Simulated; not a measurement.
**CsPbF3 (Pm-3m): the cell at rest**

Aim: bring CsPbF3 (Pm-3m) to small forces and stress, as phonons need.

Main program and level: unnamed code; DFT PBEsol, scalar-relativistic, plane waves, PAW; PAW set soft_1.

## Step 1: The structure

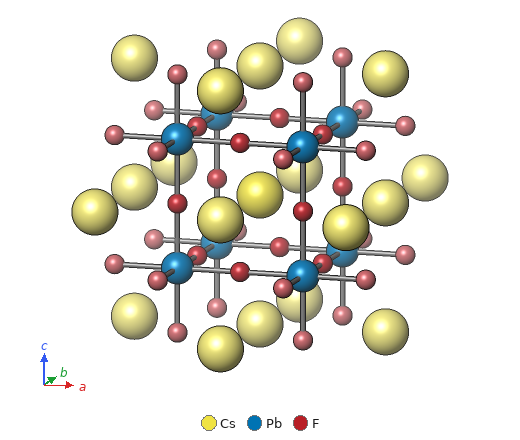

Start, viewed slightly off an axis; caesium yellow, lead blue, fluorine red. Some periodic images of atoms are drawn too.

Coordinates:

```cif
data_structure
_symmetry_space_group_name_H-M 'Pm-3m'
_symmetry_Int_Tables_number 221
_cell_length_a 4.7748
_cell_length_b 4.7748
_cell_length_c 4.7748
_cell_angle_alpha 90.000
_cell_angle_beta 90.000
_cell_angle_gamma 90.000
_cell_volume 108.86
loop_
_atom_site_label
_atom_site_type_symbol
_atom_site_symmetry_multiplicity
_atom_site_Wyckoff_symbol
_atom_site_fract_x
_atom_site_fract_y
_atom_site_fract_z
_atom_site_occupancy
Cs1 Cs 1 b 0.50000 0.50000 0.50000 1
Pb1 Pb 1 a 0.00000 0.00000 0.00000 1
F1 F 3 d 0.50000 0.00000 0.00000 1
```

## Step 2: Probe on a coarse mesh

First a cheap look: the gap decides the mesh and the occupations, the pressure tells how far the cell has to move.

input.yaml

```yaml
crystal:
  lattice:
    - [4.7748, 0.0, 0.0]
    - [0.0, 4.7748, 0.0]
    - [0.0, 0.0, 4.7748]
  atoms:
    - { symbol: Cs, position: [0.5, 0.5, 0.5] }
    - { symbol: Pb, position: [0.0, 0.0, 0.0] }
    - { symbol: F, position: [0.5, 0.0, 0.0] }
    - { symbol: F, position: [0.0, 0.5, 0.0] }
    - { symbol: F, position: [0.0, 0.0, 0.5] }
kpoints:
  mp_grid: { grid: [4, 4, 4] }
hamiltonian:
  xc: pbesol
  pseudopotentials: { kind: paw, paw: { folder: soft_1 }, xc_functional: pbe }
scf:
  occupations: { method: gaussian, width: 0.1 }
output:
  forces: true
  stress: true
  eigenvalues: true
```

Launch:

```bash
$ dft run input.yaml --threads 4 --pin off --max-ram 10240MiB --backend cpu --events-out ev --progress --plain --runs-dir out
```

Numbers of over 12 decimals in the logs are rounded to 6 here.

What it wrote:

```text
Engine: dft, aarch64-unknown-linux-gnu
Pseudopotentials: kind: paw
Pseudopotential: Cs, paw, valence charge 9, recommended cutoff 420 eV (normal), soft_1/Cs.paw
Pseudopotential: Pb, paw, valence charge 14, recommended cutoff 420 eV (normal), soft_1/Pb.paw
Pseudopotential: F, paw, valence charge 7, recommended cutoff 420 eV (normal), soft_1/F.paw
Functional definition: PBEsol
[...]
k-point 0: bands = [... 18 lower, 2.0861, 2.2305, 2.2305, 2.2305, 10.3211, 10.4482, 10.4482, 12.2702, ... 1 higher]
  k-point 1: bands = [... 18 lower, 2.0618, 2.1879, 2.1879, 2.7416, 9.8188, 10.7670, 11.4383, 11.5266, ... 1 higher]
  k-point 2: bands = [... 18 lower, 2.0471, 2.1414, 2.1414, 3.8958, 8.9913, 11.1281, 11.2132, 11.2132, ... 1 higher]
  k-point 9: bands = [... 18 lower, 2.3947, 2.3947, 2.3947, 5.9966, 8.5048, 8.5048, 8.5048, 14.0574, ... 1 higher]
[key lines of the parts left out:]
SCF converged after 8 iterations
Free energy (F): -19748.432555 eV
Fermi energy:    7.248557 eV
P = ⅓ Tr σ = 1.2171 GPa (12.171 kbar)
```

Run time: 0.75 s. Hardware: 4 threads of Arm Neoverse V2, shared host; peak memory 0.38 GiB.

A gap read on the k-mesh alone can miss the band edges.

This step gave:

```yaml
pressure: 1.217 GPa
gap_on_the_k_mesh: 2.508 eV
volume_per_atom: 21.77 Å³
direct_gap_on_mesh: 2.508 eV
```

The coarse mesh shows a gap of 2.51 eV and a pressure of 1.2 GPa.

## Step 3: Relaxation

Harmonic phonons are second derivatives at a point where the forces vanish, and they are wanted at zero stress, so atoms and cell are relaxed first.

input.yaml, the sections that differ from step 2:

```yaml
kpoints:
  mp_grid: { grid: [6, 6, 6] }
scf:
  occupations: { method: gaussian, width: 0.02 }
relax:
  adjacent_minimum: "off"
  f_tol: 0.005
  max_steps: 80
  cell: { stress_tol: 0.05 }
# crystal, hamiltonian, output: as in step 2
```

What it wrote:

```text
[...]
Crystal: 5 atoms, lattice volume = 108.859 Å³
Basis set: ecut = 420 eV, 2103 PW (Γ), exchange–correlation on 64×64×64 points (8 copies of the dense FFT grid, shifted against one another)
Bands: 27, of which v1, the nominal top of the filled ones, is band 22 counted from 1 (21 counted from 0)
Symmetry: 48 space group operations
[...]
k-points: 20 of 216
[...]
SCF iter   1: F=—  HF=-19752.195933 eV  |F-HF|=—  |Δ(HF+E_count)|=         —  Δρ=1.25e-1  dr2=1.43e1  ethr=3.10e-3  ⟨swp⟩=7.2  Hψ=2874  notcnv=0
[...]
SCF iter   8: F=-19748.441219 eV  HF=-19748.441219 eV  |F-HF|=1.70e-7  |Δ(HF+E_count)|=   3.11e-6  Δρ=7.70e-6  dr2=8.68e-8  ethr=2.27e-10  ⟨swp⟩=10.8  Hψ=3409  notcnv=0
SCF 1 converged in 8 iterations: F = -19748.441219 eV  dr2 = 8.68e-8
[...]
relax step   1: F+E_penalty+E_count = -19748.44121941 eV  Δ(F+E_penalty+E_count) = +0.000e0 eV  max|allowed force component| = 1.192e-29 eV/Å  Δτ_max = 0.0000 Å  P = +1.173 GPa  Ω = 108.859 Å³  (8 SCF iters, dr2 threshold 1.00e-7 eV, accepted)
Crystal: 5 atoms, lattice volume = 112.172 Å³
Basis set: ecut = 420 eV, 2109 PW (Γ), exchange–correlation on 64×64×64 points (8 copies of the dense FFT grid, shifted against one another)
[...]
iter 1 solved again at ethr=1.50e-5 eV; its pass at ethr=3.10e-3 eV (dr2=6.60e-3 eV) is discarded
[...]
SCF iter   6: F=-19748.445428 eV  HF=-19748.445428 eV  |F-HF|=2.72e-8  |Δ(HF+E_count)|=   4.99e-7  Δρ=7.27e-6  dr2=5.84e-8  ethr=1.14e-9  ⟨swp⟩=6.8  Hψ=2525  notcnv=0
SCF 2 converged in 6 iterations: F = -19748.445428 eV  dr2 = 5.84e-8
relax step   2: F+E_penalty+E_count = -19748.44542768 eV  Δ(F+E_penalty+E_count) = -4.208e-3 eV  max|allowed force component| = 4.720e-30 eV/Å  Δτ_max = 0.0000 Å  P = -0.322 GPa  Ω = 112.172 Å³  energy of the carried Pulay correction = -4.204e-3 eV  (6 SCF iters, dr2 threshold 5.00e-7 eV, accepted)
Crystal: 5 atoms, lattice volume = 111.442 Å³
[...]
SCF iter   5: F=-19748.447105 eV  HF=-19748.447105 eV  |F-HF|=8.48e-10  |Δ(HF+E_count)|=   5.85e-7  Δρ=1.02e-5  dr2=8.31e-8  ethr=5.88e-10  ⟨swp⟩=3.7  Hψ=2485  notcnv=0
SCF 3 converged in 5 iterations: F = -19748.447105 eV  dr2 = 8.31e-8
relax step   3: F+E_penalty+E_count = -19748.44710488 eV  Δ(F+E_penalty+E_count) = -1.677e-3 eV  max|allowed force component| = 5.588e-30 eV/Å  Δτ_max = 0.0000 Å  P = -0.011 GPa  Ω = 111.442 Å³  energy of the carried Pulay correction = -3.289e-3 eV  (5 SCF iters, dr2 threshold 2.59e-7 eV, accepted)
[...]
relax step   4: F+E_penalty+E_count = -19748.45090211 eV  Δ(F+E_penalty+E_count) = -3.797e-3 eV  max|allowed force component| = 7.678e-30 eV/Å  Δτ_max = 0.0000 Å  P = +0.060 GPa  Ω = 111.442 Å³  stress off target by 6.04e-2 GPa  SCF on the basis re-selected at this cell (its energy is not comparable with the rows above)  (6 SCF iters)
[...]
relax step   5: F+E_penalty+E_count = -19748.45075032 eV  Δ(F+E_penalty+E_count) = +1.518e-4 eV  max|allowed force component| = 1.676e-30 eV/Å  Δτ_max = 0.0000 Å  P = +0.002 GPa  Ω = 111.583 Å³  energy of the carried Pulay correction = -1.794e-4 eV  (5 SCF iters, dr2 threshold 9.12e-9 eV, accepted)
[...]
SCF iter   1: F=—  HF=-19748.450980 eV  |F-HF|=—  |Δ(HF+E_count)|=         —  Δρ=7.29e-6  dr2=1.13e-8  ethr=3.69e-7  ⟨swp⟩=3.0  Hψ=3925  notcnv=0
eigensolver tolerance schedule: the retry pair's looser diagonalisation over-reported the residual by 14314.92 of it (diagonalisation noise at an unbounded share of the residual, at the tolerance the schedule requests for it); recorded, not acted on — ethr = c·dr2/N_el stays at c = 1.0e-1
[...]
SCF iter   2: F=—  HF=-19748.450925 eV  |F-HF|=—  |Δ(HF+E_count)|=   5.47e-5  Δρ=3.33e-6  dr2=3.61e-9  ethr=2.58e-11  ⟨swp⟩=3.4  Hψ=1420  notcnv=0
[...]
SCF iter   5: F=-19748.450925 eV  HF=-19748.450925 eV  |F-HF|=3.64e-12  |Δ(HF+E_count)|=  1.09e-11  Δρ=1.13e-7  dr2=9.23e-12  ethr=1.00e-12  ⟨swp⟩=5.0  Hψ=1854  notcnv=0
SCF 6 converged in 5 iterations: F = -19748.450925 eV  dr2 = 9.23e-12
relax step   6: F+E_penalty+E_count = -19748.45092480 eV  Δ(F+E_penalty+E_count) = -1.745e-4 eV  max|allowed force component| = 5.042e-30 eV/Å  Δτ_max = 0.0000 Å  P = +0.004 GPa  Ω = 111.583 Å³  stress off target by 3.84e-3 GPa  SCF on the basis re-selected at this cell (its energy is not comparable with the rows above)  (5 SCF iters)
[...]
SCF converged after 5 iterations
Free energy (F): -19748.450925 eV
[...]
Internal energy: -19748.450925 eV  (E = F + TS)
E sigma→0 (E₀):  -19748.450925 eV
Fermi energy:    6.889599 eV
[...]
--- Stress (GPa, compression-positive) ---
        0.003842       0.000000       0.000000
        0.000000       0.003842       0.000000
        0.000000       0.000000       0.003842
  P = ⅓ Tr σ = 0.0038 GPa (0.038 kbar)
--- Band table (eV; the first three rows and the last of 20) ---
  k-point 0: bands = [... 18 lower, 1.9003, 2.0273, 2.0273, 2.0273, 9.9823, 10.2108, 10.2108, 11.8444, ... 1 higher]
  k-point 1: bands = [... 18 lower, 1.8874, 2.0075, 2.0075, 2.1424, 9.7935, 10.3607, 10.6007, 11.3970, ... 1 higher]
  k-point 2: bands = [... 18 lower, 1.8669, 1.9667, 1.9667, 2.9601, 9.1072, 10.6872, 11.0008, 11.0008, ... 1 higher]
  k-point 19: bands = [... 18 lower, 2.1952, 2.1952, 2.1952, 5.5765, 8.2028, 8.2028, 8.2028, 13.6671, ... 1 higher]
--- Relaxed structure (4 steps of the walk, 4 accepted, 2 SCFs on fresh bases) ---
  F+E_penalty+E_count = -19748.45092480 eV   max|allowed force component| = 5.042e-30 eV/Å   (the final SCF, on the basis selected at the relaxed cell)
  cell:  # Å, volume = 111.5830 Å³
    - [4.814295, 0, 0]
    - [0, 4.814295, 0]
    - [0, 0, 4.814295]
  atoms:
    - { symbol: Cs, position: [0.5, 0.5, 0.5] }
    - { symbol: Pb, position: [0, 0, 0] }
    - { symbol: F, position: [0.5, 0, 0] }
    - { symbol: F, position: [0, 0.5, 0] }
    - { symbol: F, position: [0, 0, 0.5] }
```

Run time: 6 s. Hardware: 4 threads; peak memory 0.45 GiB; 22 s of CPU time.

The steps of the relaxation:

| step | energy less that of the first step (eV) | largest force component (eV/Å) | pressure (GPa) | volume (Å³) |
| --- | --- | --- | --- | --- |
| 1 | 0.0000 | 0.0000 | 1.17 | 108.86 |
| 2 | -0.0042 | 0.0000 | -0.32 | 112.17 |
| 3 | -0.0059 | 0.0000 | -0.01 | 111.44 |
| 4* | -0.0097 | 0.0000 | 0.06 | 111.44 |
| 5 | -0.0095 | 0.0000 | 0.00 | 111.58 |
| 6* | -0.0097 | 0.0000 | 0.00 | 111.58 |

Relaxation steps marked * repeat the geometry before them on a plane-wave basis chosen anew for their cell, so energy and pressure can jump there.

Forces are held to the 48 operations that the run works with; a distortion that breaks them can't arise in this run.

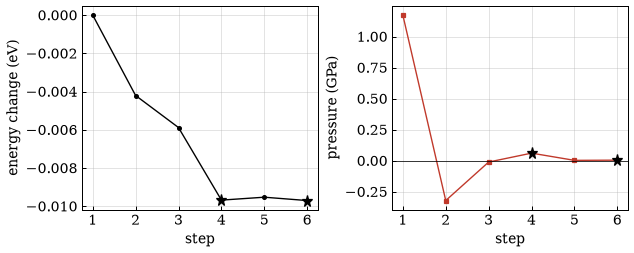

Energy and pressure along the relaxation. Stars mark steps on a basis chosen anew.

```
conventional cell, symmetrised  before  after  change
                         a (Å)   4.775  4.814  +0.8 %
                         b (Å)   4.775  4.814  +0.8 %
                         c (Å)   4.775  4.814  +0.8 %
              volume (Å³/atom)   21.77  22.32  +2.5 %
```

Final coordinates:

```cif
data_structure
_symmetry_space_group_name_H-M 'P 1'
_symmetry_Int_Tables_number 1
_cell_length_a 4.8143
_cell_length_b 4.8143
_cell_length_c 4.8143
_cell_angle_alpha 90.000
_cell_angle_beta 90.000
_cell_angle_gamma 90.000
_cell_volume 111.58
loop_
_atom_site_label
_atom_site_type_symbol
_atom_site_fract_x
_atom_site_fract_y
_atom_site_fract_z
_atom_site_occupancy
Cs1 Cs 0.50000 0.50000 0.50000 1
Pb2 Pb 0.00000 0.00000 0.00000 1
F3 F 0.50000 0.00000 0.00000 1
F4 F 0.00000 0.50000 0.00000 1
F5 F 0.00000 0.00000 0.50000 1
```

This step gave:

```yaml
pressure: 0.003842 GPa
gap_on_the_k_mesh: 2.626 eV
volume_per_atom: 22.32 Å³
direct_gap_on_mesh: 2.626 eV
```

In this step the volume went from 21.77 to 22.32 Å³/atom.

## Step 4: Relaxing to small forces for the phonons

Phonons need a cell at rest on their own settings, so the relaxation is repeated with tight tolerances on forces and stress, using the mesh and the filling of the phonon run that follows.

input.yaml, the sections that differ from step 3:

```yaml
crystal:
  lattice:
    - [4.8142946559, 0.0, 0.0]
    - [0.0, 4.8142946559, 0.0]
    - [0.0, 0.0, 4.8142946559]
  atoms:
    - { symbol: Cs, position: [0.5, 0.5, 0.5] }
    - { symbol: Pb, position: [0.0, 0.0, 0.0] }
    - { symbol: F, position: [0.5, 0.0, 0.0] }
    - { symbol: F, position: [0.0, 0.5, 0.0] }
    - { symbol: F, position: [0.0, 0.0, 0.5] }
scf:
  occupations: { method: fixed }
relax:
  adjacent_minimum: "off"
  f_tol: 0.001
  max_steps: 60
  cell: { stress_tol: 0.01 }
# kpoints, hamiltonian, output: as in step 3
```

What it wrote:

```text
[...]
Crystal: 5 atoms, lattice volume = 111.583 Å³
Basis set: ecut = 420 eV, 2109 PW (Γ), exchange–correlation on 72×72×72 points (8 copies of the dense FFT grid, shifted against one another)
Bands: 27, of which v1, the nominal top of the filled ones, is band 22 counted from 1 (21 counted from 0)
[... 1 set-up line as in the run before ...]
[...]
k-points: 20 of 216
[...]
--- Relaxed structure (1 steps of the walk, 1 accepted, 1 SCFs on fresh bases) ---
[...]
cell:  # Å, volume = 111.5830 Å³
    - [4.8142946559, 0.0, 0.0]
    - [0.0, 4.8142946559, 0.0]
    - [0.0, 0.0, 4.8142946559]
  atoms:
    - { symbol: Cs, position: [0.5, 0.5, 0.5] }
    - { symbol: Pb, position: [0.0, 0.0, 0.0] }
    - { symbol: F, position: [0.5, 0.0, 0.0] }
    - { symbol: F, position: [0.0, 0.5, 0.0] }
    - { symbol: F, position: [0.0, 0.0, 0.5] }
[key lines of the parts left out:]
SCF converged after 7 iterations
Free energy (F): -19748.450925 eV
Fermi energy:    5.576520 eV
P = ⅓ Tr σ = 0.0038 GPa (0.038 kbar)
```

It took 2.6 s on 4 threads; peak memory 0.44 GiB; 9.4 s of CPU time.

Little changed from the start: no atom moved by 0.005 Å and no cell edge by 0.1 %.

Numbers from this step:

```yaml
pressure: 0.003843 GPa
```

The forces vanish by symmetry and the pressure is 0.004 GPa, within the tolerances set. The cell now holds 22.32 Å³/atom.

## Step 5: Results

```
space group after relaxation (within 0.01 Å) : Pm-3m
lattice constant a                           : 4.814 Å
lattice constant b                           : 4.814 Å
lattice constant c                           : 4.814 Å
volume per atom                              : 22.3 Å³
gap on the k-mesh                            : 2.63 eV
```

In words: The forces vanish by symmetry and the pressure is 0.004 GPa, within the tolerances set. The cell now holds 22.32 Å³/atom. The relaxation keeps the symmetry of its start, so it says nothing on stability against lower symmetry. Spin-orbit coupling is left out, which can matter for the heavy elements here. The PAW files were made for PBE and serve the other functionals too.

[Logs are printed without paths, hosts, clocks, repeated set-up lines and the standing remarks that a program may print on its own settings, such as how far it seeks lower states.]

[Hosts, paths, dates, database ids (printed as entryN), source tags and the programs' standing remarks are cut or masked in the printed files.]
